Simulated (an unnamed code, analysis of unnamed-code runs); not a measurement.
**Migration in Li5NCl2 (R-3m): Cl_i by the interstitialcy path, charge −1**

Aim: the barrier of one jump in Li5NCl2 (R-3m) at charge −1: Cl_i by the interstitialcy path. The model is a cell of 72 host atoms with 1 Cl put in; Cl is the atom that moves.

Method: plane-wave PAW DFT, PBEsol; nudged elastic band between two relaxed defect structures at fixed charge in a uniform background, in the unnamed code.

### Step 1. The starting structure

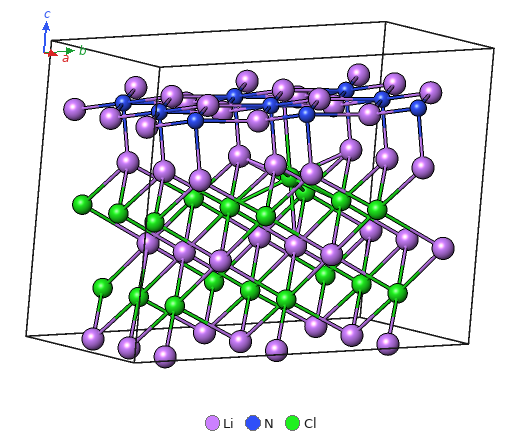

Start, viewed slightly off an axis; lithium purple, nitrogen blue, chlorine green.

The cell holds 73 atoms: 45 Li, 9 N and 19 Cl. Cell: a = 10.815 Å, b = 10.815 Å, c = 9.688 Å, α = 79.3°, β = 79.3°, γ = 60.0°. It derives from Li5NCl2 (space group R-3m). Nearest the centre at fractional (0.534, 0.367, 0.693): Cl73 at 1.10 Å, Cl31 at 1.10 Å, Li34 at 2.06 Å, Li58 at 2.06 Å, Li33 at 2.10 Å, Cl15 at 2.78 Å, Cl39 at 2.78 Å, Li29 at 2.87 Å. The cell carries charge −1.

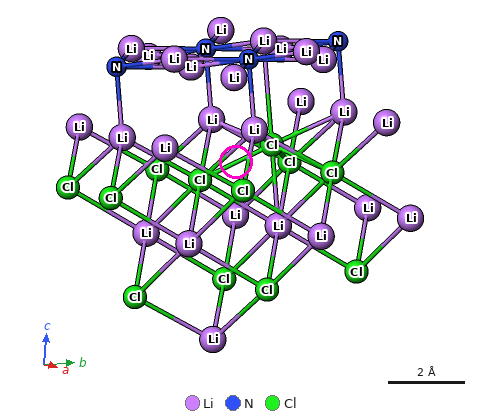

The atoms within 5 Å of the centre. A ring marks the middle of the ideal hop wherever no atom is near it.

Structure file:

```xyz
73
Lattice="-5.4073 9.3657 0.0000 -10.8146 0.0000 0.0000 -1.8024 1.0406 9.4620" Properties=species:S:1:pos:R:3 pbc="T T T"
Li   -3.6049    2.0813    4.7310
Li   -1.8024    1.0406    7.5592
Li   -5.4073    3.1219    1.9028
Li   -1.8024    1.0406    0.2350
Li   -5.4073    3.1219    9.2270
N     0.0000    0.0000    0.0000
Cl   -5.4073    3.1219    6.1897
Cl   -1.8024    1.0406    3.2723
Li   -7.2097    2.0813    4.7310
Li   -5.4073    1.0406    7.5592
Li   -9.0122    3.1219    1.9028
Li   -5.4073    1.0406    0.2350
Li   -9.0122    3.1219    9.2270
N    -3.6049    0.0000    0.0000
Cl   -9.0122    3.1219    6.1897
Cl   -5.4073    1.0406    3.2723
Li  -10.8146    2.0813    4.7310
Li   -9.0122    1.0406    7.5592
Li  -12.6170    3.1219    1.9028
Li   -9.0122    1.0406    0.2350
Li  -12.6170    3.1219    9.2270
N    -7.2097    0.0000    0.0000
Cl  -12.6170    3.1219    6.1897
Cl   -9.0122    1.0406    3.2723
Li   -5.4073    5.2032    4.7310
Li   -3.6049    4.1625    7.5592
Li   -7.2097    6.2438    1.9028
Li   -3.6049    4.1625    0.2350
Li   -7.2097    6.2438    9.2270
N    -1.8024    3.1219    0.0000
Cl   -7.2097    6.2438    6.1897
Cl   -3.6049    4.1625    3.2723
Li   -9.0122    5.2032    4.7310
Li   -7.2097    4.1625    7.5592
Li  -10.8146    6.2438    1.9028
Li   -7.2097    4.1625    0.2350
Li  -10.8146    6.2438    9.2270
N    -5.4073    3.1219    0.0000
Cl  -10.8146    6.2438    6.1897
Cl   -7.2097    4.1625    3.2723
Li  -12.6170    5.2032    4.7310
Li  -10.8146    4.1625    7.5592
Li  -14.4195    6.2438    1.9028
Li  -10.8146    4.1625    0.2350
Li  -14.4195    6.2438    9.2270
N    -9.0122    3.1219    0.0000
Cl  -14.4195    6.2438    6.1897
Cl  -10.8146    4.1625    3.2723
Li   -7.2097    8.3251    4.7310
Li   -5.4073    7.2845    7.5592
Li   -9.0122    9.3657    1.9028
Li   -5.4073    7.2845    0.2350
Li   -9.0122    9.3657    9.2270
N    -3.6049    6.2438    0.0000
Cl   -9.0122    9.3657    6.1897
Cl   -5.4073    7.2845    3.2723
Li  -10.8146    8.3251    4.7310
Li   -9.0122    7.2845    7.5592
Li  -12.6170    9.3657    1.9028
Li   -9.0122    7.2845    0.2350
Li  -12.6170    9.3657    9.2270
N    -7.2097    6.2438    0.0000
Cl  -12.6170    9.3657    6.1897
Cl   -9.0122    7.2845    3.2723
Li  -14.4195    8.3251    4.7310
Li  -12.6170    7.2845    7.5592
Li  -16.2219    9.3657    1.9028
Li  -12.6170    7.2845    0.2350
Li  -16.2219    9.3657    9.2270
N   -10.8146    6.2438    0.0000
Cl  -16.2219    9.3657    6.1897
Cl  -12.6170    7.2845    3.2723
Cl   -9.0122    5.2032    6.9115
```

The cell's shortest repeat is 9.7 Å.

### Step 2. Relaxation of the start point, charge −1

The ends come first: from an unrelaxed start the top is counted from too high an energy, and the barrier comes out too low. Small random displacements break the symmetry of the ideal sites, so that the defect can distort if it gains by it. The charge of −1 is set by the electron count, and a uniform background keeps the cell neutral.

qm1.start/input.yaml reads:

```yaml
crystal:
  lattice:
    - [-5.40730521, 9.36572736, -2.0e-08]
    - [-10.81461042, 0.0, 0.0]
    - [-1.80243507, 1.04063639, 9.46197694]
  atoms:
    - { symbol: Li, position: [0.16666667, 0.16666667, 0.5] }
    - { symbol: Li, position: [0.02234385, 0.02234385, 0.79890538] }
    - { symbol: Li, position: [0.31098949, 0.31098949, 0.20109462] }
    - { symbol: Li, position: [0.10835198, 0.10835198, 0.02483221] }
    - { symbol: Li, position: [0.22498136, 0.22498136, 0.97516779] }
    - { symbol: "N", position: [0.0, 0.0, 0.0] }
    - { symbol: Cl, position: [0.26064798, 0.26064798, 0.65416814] }
    - { symbol: Cl, position: [0.07268535, 0.07268535, 0.34583186] }
    - { symbol: Li, position: [0.16666667, 0.5, 0.5] }
    - { symbol: Li, position: [0.02234385, 0.35567718, 0.79890538] }
    - { symbol: Li, position: [0.31098949, 0.64432282, 0.20109462] }
    - { symbol: Li, position: [0.10835198, 0.44168531, 0.02483221] }
    - { symbol: Li, position: [0.22498136, 0.55831469, 0.97516779] }
    - { symbol: "N", position: [0.0, 0.33333333, 0.0] }
    - { symbol: Cl, position: [0.26064798, 0.59398132, 0.65416814] }
    - { symbol: Cl, position: [0.07268535, 0.40601868, 0.34583186] }
    - { symbol: Li, position: [0.16666667, 0.83333333, 0.5] }
    - { symbol: Li, position: [0.02234385, 0.68901051, 0.79890538] }
    - { symbol: Li, position: [0.31098949, 0.97765615, 0.20109462] }
    - { symbol: Li, position: [0.10835198, 0.77501864, 0.02483221] }
    - { symbol: Li, position: [0.22498136, 0.89164802, 0.97516779] }
    - { symbol: "N", position: [0.0, 0.66666667, 0.0] }
    - { symbol: Cl, position: [0.26064798, 0.92731465, 0.65416814] }
    - { symbol: Cl, position: [0.07268535, 0.73935202, 0.34583186] }
    - { symbol: Li, position: [0.5, 0.16666667, 0.5] }
    - { symbol: Li, position: [0.35567718, 0.02234385, 0.79890538] }
    - { symbol: Li, position: [0.64432282, 0.31098949, 0.20109462] }
    - { symbol: Li, position: [0.44168531, 0.10835198, 0.02483221] }
    - { symbol: Li, position: [0.55831469, 0.22498136, 0.97516779] }
    - { symbol: "N", position: [0.33333333, 0.0, 0.0] }
    - { symbol: Cl, position: [0.59398132, 0.26064798, 0.65416814] }
    - { symbol: Cl, position: [0.40601868, 0.07268535, 0.34583186] }
    - { symbol: Li, position: [0.5, 0.5, 0.5] }
    - { symbol: Li, position: [0.35567718, 0.35567718, 0.79890538] }
    - { symbol: Li, position: [0.64432282, 0.64432282, 0.20109462] }
    - { symbol: Li, position: [0.44168531, 0.44168531, 0.02483221] }
    - { symbol: Li, position: [0.55831469, 0.55831469, 0.97516779] }
    - { symbol: "N", position: [0.33333333, 0.33333333, 0.0] }
    - { symbol: Cl, position: [0.59398132, 0.59398132, 0.65416814] }
    - { symbol: Cl, position: [0.40601868, 0.40601868, 0.34583186] }
    - { symbol: Li, position: [0.5, 0.83333333, 0.5] }
    - { symbol: Li, position: [0.35567718, 0.68901051, 0.79890538] }
    - { symbol: Li, position: [0.64432282, 0.97765615, 0.20109462] }
    - { symbol: Li, position: [0.44168531, 0.77501864, 0.02483221] }
    - { symbol: Li, position: [0.55831469, 0.89164802, 0.97516779] }
    - { symbol: "N", position: [0.33333333, 0.66666667, 0.0] }
    - { symbol: Cl, position: [0.59398132, 0.92731465, 0.65416814] }
    - { symbol: Cl, position: [0.40601868, 0.73935202, 0.34583186] }
    - { symbol: Li, position: [0.83333333, 0.16666667, 0.5] }
    - { symbol: Li, position: [0.68901051, 0.02234385, 0.79890538] }
    - { symbol: Li, position: [0.97765615, 0.31098949, 0.20109462] }
    - { symbol: Li, position: [0.77501864, 0.10835198, 0.02483221] }
    - { symbol: Li, position: [0.89164802, 0.22498136, 0.97516779] }
    - { symbol: "N", position: [0.66666667, 0.0, 0.0] }
    - { symbol: Cl, position: [0.92731465, 0.26064798, 0.65416814] }
    - { symbol: Cl, position: [0.73935202, 0.07268535, 0.34583186] }
    - { symbol: Li, position: [0.83333333, 0.5, 0.5] }
    - { symbol: Li, position: [0.68901051, 0.35567718, 0.79890538] }
    - { symbol: Li, position: [0.97765615, 0.64432282, 0.20109462] }
    - { symbol: Li, position: [0.77501864, 0.44168531, 0.02483221] }
    - { symbol: Li, position: [0.89164802, 0.55831469, 0.97516779] }
    - { symbol: "N", position: [0.66666667, 0.33333333, 0.0] }
    - { symbol: Cl, position: [0.92731465, 0.59398132, 0.65416814] }
    - { symbol: Cl, position: [0.73935202, 0.40601868, 0.34583186] }
    - { symbol: Li, position: [0.83333333, 0.83333333, 0.5] }
    - { symbol: Li, position: [0.68901051, 0.68901051, 0.79890538] }
    - { symbol: Li, position: [0.97765615, 0.97765615, 0.20109462] }
    - { symbol: Li, position: [0.77501864, 0.77501864, 0.02483221] }
    - { symbol: Li, position: [0.89164802, 0.89164802, 0.97516779] }
    - { symbol: "N", position: [0.66666667, 0.66666667, 0.0] }
    - { symbol: Cl, position: [0.92731465, 0.92731465, 0.65416814] }
    - { symbol: Cl, position: [0.73935202, 0.73935202, 0.34583186] }
    - { symbol: Cl, position: [0.474394, 0.474394, 0.730451] }
total_charge: -1
basis:
  ecutwfc: 420
  xc_grid: 2
hamiltonian:
  xc: pbesol
kpoints:
  mp_grid: { grid: [1, 1, 1] }
scf:
  occupations: { method: fixed }
  max_iter: 100
output:
  forces: true
relax:
  f_tol: 0.015
  max_steps: 70
  random_displacement: { amplitude: 0.03, seed: 6023 }
```

Started as:

```console
dft run input.yaml --threads 4 --pin off --max-ram 7536MiB --backend cpu --events-out ev --progress --plain --runs-dir out
```

Numbers of over 12 decimals in the logs are rounded to 6 here.

Output:

```text
[... repeated set-up lines and file paths are left out, and long positions are rounded to six places ...]
The last accepted step is kept in <dir> (removed where the run ends without a failure and the disk answers)
Engine: dft, aarch64-unknown-linux-gnu
Pseudopotentials: kind: paw
Pseudopotential: Li, paw, valence charge 3, recommended cutoff 420 eV (normal), Li.paw
Pseudopotential: N, paw, valence charge 5, recommended cutoff 420 eV (normal), N.paw
Pseudopotential: Cl, paw, valence charge 7, recommended cutoff 420 eV (normal), Cl.paw
Functional definition: PBEsol
  exchange = pbesol_x
  correlation = pbesol_c
Crystal: 73 atoms, lattice volume = 958.372 Å³
Basis set: ecut = 420 eV, 18707 PW (Γ), exchange–correlation on 150×150×144 points (8 copies of the dense FFT grid, shifted against one another)
Bands: 230, of which v1, the nominal top of the filled ones, is band 157 counted from 1 (156 counted from 0)
Symmetry: 1 space group operations
k-points: 1
Non-local potential: Li, projectors of the file, l = 0: 3, l = 1: 2, l = 2: 1
Non-local potential: N, projectors of the file, l = 0: 2, l = 1: 2, l = 2: 1
Non-local potential: Cl, projectors of the file, l = 0: 2, l = 1: 2, l = 2: 2
PAW form: soft (Blöchl's): semilocal exchange-correlation on the pseudo side does not see the compensation charge
PAW frozen core: N, regenerated for the run's functional, and the local potential with it (the file was generated under x = pbe(κ = 0.804, μ = 0.219515), c = pbe(β = 0.066725))
PAW frozen core: Cl, regenerated for the run's functional, and the local potential with it (the file was generated under x = pbe(κ = 0.804, μ = 0.219515), c = pbe(β = 0.066725))
PAW one-centre angular grid: Li, 110 points (default); XC on 64 Gauss nodes
PAW one-centre angular grid: N, 110 points (default); XC on 64 Gauss nodes
PAW one-centre angular grid: Cl, 110 points (default); XC on 64 Gauss nodes
Initial density: superposition of atomic densities (neutral atoms scaled as one to the charged cell's electrons: chi_scale 0, normalization atom), corrected by the library's trained network
Initial wavefunctions: pseudopotential atomic-orbital guess
Functional: x = pbesol(κ = 0.804, μ = 0.123457), c = pbesol(β = 0.046)
SCF iter   1: F=—  HF=-32766.563251 eV  |F-HF|=—  |Δ(HF+E_count)|=         —  Δρ=8.18e-3  dr2=7.96e-1  ethr=1.77e-3  ⟨swp⟩=6.0  Hψ=721  notcnv=0  defer=69
preconditioner: auto → Resta (q_TF=auto, 2.265 Å⁻¹)  ε∞=3.2  [insulator: Δε(μ)=2.063 eV  Ē_g=12.112 eV  n_scr=184 (ndim 8)  ℏωp=17.9 eV  f_vac=0.000  ε∞_Penn≈3.2]
SCF iter   2: F=—  HF=-32766.350793 eV  |F-HF|=—  |Δ(HF+E_count)|=   2.12e-1  Δρ=3.08e-3  dr2=1.20e-1  ethr=2.53e-4  ⟨swp⟩=2.0  Hψ=334  notcnv=0  defer=70
SCF iter   3: F=—  HF=-32766.322592 eV  |F-HF|=—  |Δ(HF+E_count)|=   2.82e-2  Δρ=1.64e-3  dr2=3.30e-2  ethr=3.82e-5  ⟨swp⟩=3.0  Hψ=258  notcnv=0  defer=43
automatic band count: iteration 3 solves 202 bands in place of 230: the levels show a gap, and the empty bands left out lie too high to hold charge; the band table lists the bands solved (type scf.n_extra_bands for more)
SCF iter   4: F=—  HF=-32766.315422 eV  |F-HF|=—  |Δ(HF+E_count)|=   7.17e-3  Δρ=4.68e-4  dr2=3.18e-3  ethr=1.05e-5  ⟨swp⟩=3.0  Hψ=258  notcnv=0  defer=43
SCF iter   5: F=—  HF=-32766.316302 eV  |F-HF|=—  |Δ(HF+E_count)|=   8.80e-4  Δρ=2.77e-4  dr2=9.23e-4  ethr=1.01e-6  ⟨swp⟩=2.0  Hψ=291  notcnv=0  defer=43
SCF iter   6: F=—  HF=-32766.316185 eV  |F-HF|=—  |Δ(HF+E_count)|=   1.18e-4  Δρ=1.13e-4  dr2=1.62e-4  ethr=2.94e-7  ⟨swp⟩=2.0  Hψ=253  notcnv=0  defer=43
SCF iter   7: F=—  HF=-32766.316175 eV  |F-HF|=—  |Δ(HF+E_count)|=   1.00e-5  Δρ=2.81e-5  dr2=8.80e-6  ethr=5.17e-8  ⟨swp⟩=2.0  Hψ=249  notcnv=0  defer=43
SCF iter   8: F=-32766.316177 eV  HF=-32766.316177 eV  |F-HF|=2.27e-7  |Δ(HF+E_count)|=   2.86e-6  Δρ=7.70e-6  dr2=7.25e-7  ethr=1.79e-9  ⟨swp⟩=4.0  Hψ=477  notcnv=0
SCF 1 converged in 8 iterations: F = -32766.316177 eV  dr2 = 7.25e-7
  greatest PAW one-centre occupation: 1.000 electrons in one spin orbital (limit 2), on the Li atom at site 27 (counted from 0), in its partial waves of l = 0
relax step   1: F+E_penalty+E_count = -32766.31617715 eV  Δ(F+E_penalty+E_count) = +0.000e0 eV  max|allowed force component| = 7.421e0 eV/Å  Δτ_max = 0.0000 Å  (8 SCF iters, dr2 threshold 5.63e-6 eV, accepted)
[... the SCF cycles and remarks between the steps are left out from here to the last step ...]
relax step   2: F+E_penalty+E_count = -32770.16644469 eV  Δ(F+E_penalty+E_count) = -3.850e0 eV  max|allowed force component| = 3.754e0 eV/Å  Δτ_max = 0.1950 Å  (6 SCF iters, dr2 threshold 1.00e-4 eV, accepted)
relax step   3: F+E_penalty+E_count = -32772.03196457 eV  Δ(F+E_penalty+E_count) = -1.866e0 eV  max|allowed force component| = 1.170e0 eV/Å  Δτ_max = 0.1973 Å  (5 SCF iters, dr2 threshold 1.00e-4 eV, accepted)
relax step   4: F+E_penalty+E_count = -32772.48676627 eV  Δ(F+E_penalty+E_count) = -4.548e-1 eV  max|allowed force component| = 5.214e-1 eV/Å  Δτ_max = 0.2000 Å  (6 SCF iters, dr2 threshold 1.00e-4 eV, accepted)
relax step   5: F+E_penalty+E_count = -32772.64100210 eV  Δ(F+E_penalty+E_count) = -1.542e-1 eV  max|allowed force component| = 3.579e-1 eV/Å  Δτ_max = 0.2000 Å  (6 SCF iters, dr2 threshold 2.64e-5 eV, accepted)
relax step   6: F+E_penalty+E_count = -32772.66292764 eV  Δ(F+E_penalty+E_count) = -2.193e-2 eV  max|allowed force component| = 1.559e-1 eV/Å  Δτ_max = 0.1090 Å  (5 SCF iters, dr2 threshold 2.54e-5 eV, accepted)
relax step   7: F+E_penalty+E_count = -32772.66928806 eV  Δ(F+E_penalty+E_count) = -6.360e-3 eV  max|allowed force component| = 2.006e-2 eV/Å  Δτ_max = 0.0656 Å  (5 SCF iters, dr2 threshold 4.61e-6 eV, accepted)
SCF iter   1: F=—  HF=-32772.669133 eV  |F-HF|=—  |Δ(HF+E_count)|=         —  Δρ=5.64e-4  dr2=2.65e-3  ethr=1.03e-5  ⟨swp⟩=4.0  Hψ=324  notcnv=0  defer=43
automatic band count: iteration 1 solves 202 bands in place of 230: the levels show a gap, and the empty bands left out lie too high to hold charge; the band table lists the bands solved (type scf.n_extra_bands for more)
SCF iter   2: F=—  HF=-32772.668973 eV  |F-HF|=—  |Δ(HF+E_count)|=   1.60e-4  Δρ=2.97e-4  dr2=6.74e-4  ethr=8.43e-7  ⟨swp⟩=2.0  Hψ=240  notcnv=0  defer=42
SCF iter   3: F=—  HF=-32772.668988 eV  |F-HF|=—  |Δ(HF+E_count)|=   1.45e-5  Δρ=1.45e-4  dr2=2.43e-4  ethr=2.15e-7  ⟨swp⟩=2.0  Hψ=317  notcnv=0  defer=40
SCF iter   4: F=—  HF=-32772.668933 eV  |F-HF|=—  |Δ(HF+E_count)|=   5.46e-5  Δρ=2.80e-5  dr2=9.40e-6  ethr=7.74e-8  ⟨swp⟩=2.0  Hψ=255  notcnv=0  defer=40
SCF iter   5: F=—  HF=-32772.669986 eV  |F-HF|=—  |Δ(HF+E_count)|=   1.05e-3  Δρ=1.21e-5  dr2=1.63e-6  ethr=2.99e-9  ⟨swp⟩=2.0  Hψ=317  notcnv=0  defer=40
SCF iter   6: F=—  HF=-32772.669986 eV  |F-HF|=—  |Δ(HF+E_count)|=   8.36e-8  Δρ=6.32e-6  dr2=4.12e-7  ethr=5.20e-10  ⟨swp⟩=2.0  Hψ=255  notcnv=0  defer=40
SCF iter   7: F=-32772.669986 eV  HF=-32772.669986 eV  |F-HF|=2.63e-9  |Δ(HF+E_count)|=   5.02e-8  Δρ=1.83e-6  dr2=3.52e-8  ethr=3.18e-11  ⟨swp⟩=1.0  Hψ=523  notcnv=0
SCF 8 converged in 7 iterations: F = -32772.669986 eV  dr2 = 3.52e-8
relax step   8: F+E_penalty+E_count = -32772.66998612 eV  Δ(F+E_penalty+E_count) = -6.981e-4 eV  max|allowed force component| = 4.294e-3 eV/Å  Δτ_max = 0.0223 Å  (7 SCF iters, accepted)
SCF converged after 7 iterations
Free energy (F): -32772.669986 eV
Harris-Foulkes:  -32772.669986 eV  (|F-HF|=2.63e-9)
Internal energy: -32772.669986 eV  (E = F + TS)
E sigma→0 (E₀):  -32772.669986 eV
Fermi energy:    4.762675 eV
--- Per-component energies (eV) ---
  E_band       = -4011.138806
  E_kinetic    = 5276.484256
  E_local      = -11667.836193  (includes V_loc(G=0)·N_el)
  E_nonlocal   = -524.772468
  E_hartree    = 3606.618613
  E_xc         = -3066.354273
  E_vxc        = -3662.804720  (∫ρ·V_xc dr)
  E_paw        = -14178.267733  (= ΣΔE_a)
  E_vpaw       = -645.445826  (= ΣTr[D̂ρ^β])
  E_aug_tail   = 0.002980  (compensation charges beyond the density's cutoff)
  E_ewald      = -12220.288267
  E_core_change = 1.743099  (= ΣΔE_core)
  E_smearing   = -0.000000  (= −TS)
  E_closure    = -0.000000  (closes the sum)
  E_deformation_potential = -13.087641  (in the stress; not in F)
  Σ components = -32772.669986   (vs F -32772.669986, Δ=0.00e0)
--- Forces (eV/Å), atoms counted from 1 ---
  atom   1  Li     0.00121774    -0.00051991    -0.00021700
  atom   2  Li     0.00081648    -0.00028903    -0.00134999
  [... 12 atoms left out ...]
  atom  15  Cl     0.00018291     0.00090928     0.00325988
  [... 13 atoms left out ...]
  atom  29  Li     0.00020332     0.00132275    -0.00004376
  [... 1 atom left out ...]
  atom  31  Cl    -0.00110831    -0.00002112     0.00275320
  [... 1 atom left out ...]
  atom  33  Li    -0.00229839     0.00089348    -0.00208427
  atom  34  Li    -0.00131257     0.00075504     0.00068037
  [... 4 atoms left out ...]
  atom  39  Cl     0.00091000     0.00056486    -0.00429315
  [... 2 atoms left out ...]
  atom  42  Li    -0.00080104    -0.00040010    -0.00126406
  [... 7 atoms left out ...]
  atom  50  Li     0.00026204    -0.00221010    -0.00119729
  [... 7 atoms left out ...]
  atom  58  Li    -0.00010482    -0.00052042    -0.00144570
  [... 14 atoms left out ...]
  atom  73  Cl     0.00355762    -0.00125517    -0.00151052
  max |Σ_I F_I| component: 5.26e-5 eV/Å
--- Relaxed structure (8 steps of the walk, 8 accepted, 0 SCFs on fresh bases) ---
  F+E_penalty+E_count = -32772.66998612 eV   max|allowed force component| = 4.294e-3 eV/Å
  atoms:
    - { symbol: Li, position: [0.166753, 0.166734, 0.504806] }
    - { symbol: Li, position: [0.023952, 0.023978, 0.797791] }
    [... 12 atoms left out ...]
    - { symbol: Cl, position: [0.223834, 0.621898, 0.614576] }
    [... 13 atoms left out ...]
    - { symbol: Li, position: [0.556925, 0.227657, 0.978811] }
    [... 1 atom left out ...]
    - { symbol: Cl, position: [0.622064, 0.223497, 0.614111] }
    [... 1 atom left out ...]
    - { symbol: Li, position: [0.497263, 0.496628, 0.533864] }
    - { symbol: Li, position: [0.345957, 0.346107, 0.814382] }
    [... 4 atoms left out ...]
    - { symbol: Cl, position: [0.618553, 0.618783, 0.618404] }
    [... 2 atoms left out ...]
    - { symbol: Li, position: [0.347577, 0.699735, 0.813312] }
    [... 7 atoms left out ...]
    - { symbol: Li, position: [0.688220, 0.025411, 0.792079] }
    [... 7 atoms left out ...]
    - { symbol: Li, position: [0.700380, 0.347241, 0.813609] }
    [... 14 atoms left out ...]
    - { symbol: Cl, position: [0.467599, 0.466743, 0.782716] }
```

Elapsed: 24 s, on 4 threads of Arm Neoverse V2, shared host; peak memory 0.96 GiB; 90 s of CPU time.

(Continued in part 2 of 3.)

[Logs are printed without paths, hosts, clocks, repeated set-up lines and the standing remarks that a program may print on its own settings, such as how far it seeks lower states.]

[Hosts, paths, dates, database ids (printed as entryN), source tags and the programs' standing remarks are cut or masked in the printed files.]
